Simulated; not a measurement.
## Single-point calculation, with input and output: MgSc

MgSc (Pm-3m, 2 atoms in the cell), computed with DFT PBE, scalar-relativistic, plane waves, PAW, no spin polarisation.

The structure derives from a Materials Project entry. It belongs to a series of runs on one base structure; here: input drawn at random. Figures and captions count atoms from 1; the log counts them from 0 in places.

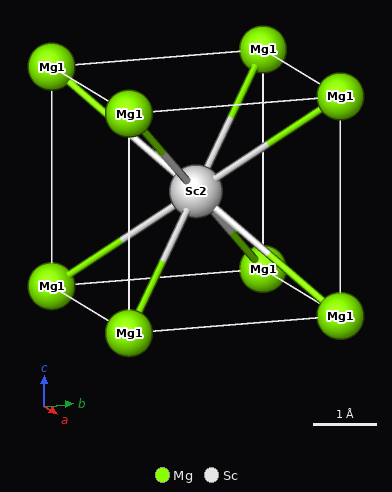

**Figure 1.** The structure (ball-and-stick view of the cell of the calculation, seen slightly off an axis; atoms are numbered from 1 in the order of the input). Near neighbours in the crystal (not all of them lie inside the picture): Mg has 8 Sc at 3.11 Å; Sc has 8 Mg at 3.11 Å.

Input file:
```yaml
crystal:
  lattice:
    - [3.59645124, 0.0, 0.0]
    - [0.0, 3.59645124, 0.0]
    - [0.0, 0.0, 3.59645124]
  atoms:
    - { symbol: Mg, position: [0.0, 0.0, 0.0] }
    - { symbol: Sc, position: [0.5, 0.5, 0.5] }
basis:
  ecutwfc: 420
kpoints:
  mp_grid: { grid: [4, 4, 4] }
hamiltonian:
  xc: pbe
scf:
  occupations: { method: gaussian, width: 0.1 }
  max_iter: 60
output:
  forces: true
  stress: true
  eigenvalues: true
```

Launched with:
```bash
dft run input.yaml --threads 1 --pin off --max-ram 1331MiB --backend cpu --events-out ev --progress --plain --runs-dir out
```

Output:
```
Engine: dft, x86_64-unknown-linux-gnu
Pseudopotentials: kind: paw
Pseudopotential: Mg, paw, valence charge 10, recommended cutoff 420 eV (normal), Mg.paw
Pseudopotential: Sc, paw, valence charge 11, recommended cutoff 420 eV (normal), Sc.paw
Functional definition: PBE
  parameter kappa = 0.804
  parameter beta = 0.06672455060314922
  exchange = pbe_x(kappa = kappa, mu = beta*pi^2/3)
  correlation = pbe_c(beta = beta)
Crystal: 2 atoms, lattice volume = 46.518 Å³
Basis set: ecut = 420 eV, 925 PW (Γ), exchange–correlation on 50×50×50 points (8 copies of the dense FFT grid, shifted against one another)
Bands: 15, of which v1, the nominal top of the filled ones, is band 11 counted from 1 (10 counted from 0)
Symmetry: 48 space group operations
Space group: Pm-3m (ITA 221), of the structure as read, at distance tolerance 3.6e-5 Å
k-points: 10 of 64
Non-local potential: Mg, projectors of the file, l = 0: 3, l = 1: 2, l = 2: 1
Non-local potential: Sc, projectors of the file, l = 0: 3, l = 1: 2, l = 2: 3, l = 3: 1
PAW form: soft (Blöchl's): semilocal exchange-correlation on the pseudo side does not see the compensation charge
PAW one-centre angular grid: Mg, 110 points (default); XC on 64 Gauss nodes
PAW one-centre angular grid: Sc, 590 points (default); XC on 64 Gauss nodes
Initial density: superposition of atomic densities (neutral atoms: chi_scale 0, normalization atom), corrected by the library's trained network
Initial wavefunctions: pseudopotential atomic-orbital guess
Functional: x = pbe(κ = 0.804, μ = 0.2195149727645171), c = pbe(β = 0.06672455060314922)
SCF iter   1: F=—  HF=-4059.609075 eV  |F-HF|=—  |Δ(HF+E_count)|=         —  Δρ=3.98e-3  dr2=3.78e-3  ethr=1.77e-3  ⟨swp⟩=5.0  Hψ=661  notcnv=0
preconditioner: auto → none  [metal: Δε(μ)=0.067 eV  Ē_g=3.656 eV  σ=0.100 eV  W_gap=0.36  n_scr=6 (ndim 8)  ℏωp=12.2 eV  f_vac=0.000  D(μ)=4.68/eV (n_scr^D=56)  sad-step TF]
SCF iter   2: F=—  HF=-4059.608766 eV  |F-HF|=—  |Δ(HF+E_count)|=   3.09e-4  Δρ=2.54e-3  dr2=1.77e-3  ethr=1.80e-5  ⟨swp⟩=2.0  Hψ=275  notcnv=0
SCF iter   3: F=—  HF=-4059.609084 eV  |F-HF|=—  |Δ(HF+E_count)|=   3.18e-4  Δρ=2.20e-4  dr2=1.37e-5  ethr=8.41e-6  ⟨swp⟩=1.9  Hψ=163  notcnv=0
SCF iter   4: F=—  HF=-4059.609183 eV  |F-HF|=—  |Δ(HF+E_count)|=   9.86e-5  Δρ=5.81e-5  dr2=2.39e-6  ethr=6.51e-8  ⟨swp⟩=2.0  Hψ=255  notcnv=0
iter 5 did not close the SCF: its close was put off for the readings that it lacked (scf_convergence_deferred on its scf_iter line)
SCF iter   5: F=-4059.609182 eV  HF=-4059.609182 eV  |F-HF|=3.70e-8  |Δ(HF+E_count)|=   8.11e-7  Δρ=1.45e-5  dr2=9.46e-8  ethr=1.14e-8  ⟨swp⟩=2.0  Hψ=173  notcnv=0
SCF iter   6: F=-4059.609182 eV  HF=-4059.609182 eV  |F-HF|=1.46e-9  |Δ(HF+E_count)|=   1.40e-8  Δρ=2.47e-6  dr2=1.65e-9  ethr=4.50e-10  ⟨swp⟩=3.6  Hψ=602  notcnv=0
SCF 1 converged in 6 iterations: F = -4059.609182 eV  dr2 = 1.65e-9
  greatest PAW one-centre occupation: 1.000 electrons in one spin orbital (limit 2), on the Mg atom at site 0 (counted from 0), in its partial waves of l = 0
```

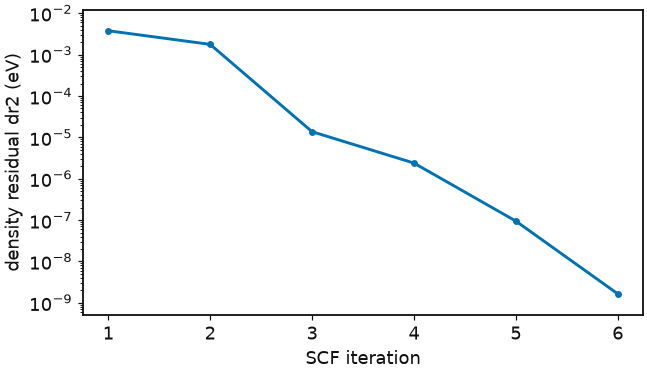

**Figure 2.** Convergence of the self-consistent field: density residual dr2 against the SCF iteration. The residual falls at every step.

```
SCF converged after 6 iterations
Free energy (F): -4059.609182 eV
Harris-Foulkes:  -4059.609182 eV  (|F-HF|=1.46e-9)
Internal energy: -4059.586155 eV  (E = F + TS)
E sigma→0 (E₀):  -4059.597668 eV
Entropy (-TS):   -0.023027 eV (-11.514 meV/atom)
Fermi energy:    7.510026 eV
--- Per-component energies (eV) ---
  E_band       = -520.795880
  E_kinetic    = 334.975694
  E_local      = -2443.673179  (includes V_loc(G=0)·N_el)
  E_nonlocal   = 178.618688
  E_hartree    = 858.994473
  E_xc         = -132.577734
  E_vxc        = -165.561833  (∫ρ·V_xc dr)
  E_paw        = -1247.440765  (= ΣΔE_a)
  E_vpaw       = -143.145579  (= ΣTr[D̂ρ^β])
  E_aug_tail   = 0.000008  (compensation charges beyond the density's cutoff)
  E_ewald      = -1608.483340
  E_smearing   = -0.023027  (= −TS)
  E_closure    = -0.000000  (closes the sum)
  Σ components = -4059.609182   (vs F -4059.609182, Δ=0.00e0)
--- Forces (eV/Å), atoms counted from 1 ---
  atom   1  Mg    -0.00000000     0.00000000     0.00000000
  atom   2  Sc    -0.00000000    -0.00000000    -0.00000000
  max |Σ_I F_I| component: 7.12e-30 eV/Å
--- Stress (GPa, compression-positive) ---
        0.371609       0.000000      -0.000000
       -0.000000       0.371609       0.000000
       -0.000000       0.000000       0.371609
  P = ⅓ Tr σ = 0.3716 GPa (3.716 kbar)
--- Band table (eV; the first three rows and the last of 10) ---
  k-point 0: bands = ["-67.4754", "-42.2129", "-34.2273", "-34.2273", "-34.2273", "-20.7913", "-20.7913", "-20.7913", "1.6176", "7.4729", "7.4729", "9.9818", "9.9818", "9.9818", "12.7528"]
  k-point 1: bands = ["-67.4753", "-42.2101", "-34.2293", "-34.2271", "-34.2271", "-20.8330", "-20.7880", "-20.7880", "2.3956", "6.9066", "7.7501", "9.3275", "9.3275", "10.0465", "10.9593"]
  k-point 2: bands = ["-67.4753", "-42.2072", "-34.2314", "-34.2269", "-34.2269", "-20.8744", "-20.7846", "-20.7846", "4.4732", "4.5309", "8.0774", "8.8783", "8.8783", "10.1130", "10.8366"]
  k-point 9: bands = ["-67.4749", "-42.1960", "-34.2308", "-34.2308", "-34.2308", "-20.8551", "-20.8551", "-20.8551", "6.6327", "6.6327", "6.6327", "10.5322", "10.5322", "10.5322", "10.6927"]
```

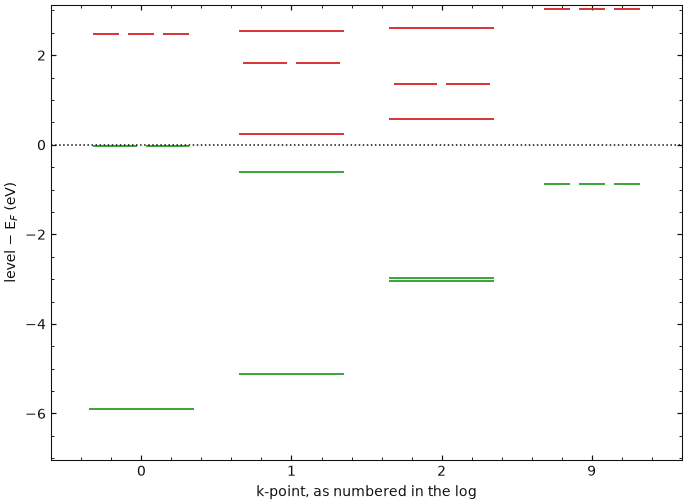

**Figure 3.** Kohn–Sham levels near the Fermi level (dotted) at the few k-points that the log prints; levels within 0.02 eV of each other stand side by side. The system is metallic on the full mesh.

Results in brief:

- outcome: converged
- space group (tolerance 0.01 Å): Pm-3m (221)
- electrons treated: 21
- free energy: −4059.6092 eV
- Fermi energy: 7.510 eV
- gap on the k-point mesh: none (metallic)
- pressure: 0.37 GPa
- largest force (length of the vector): under 0.001 eV/Å
- hardware: 1 thread of an x86-64 CPU, shared host
- wall time: 1.4 s
- peak memory: 0.29 GiB
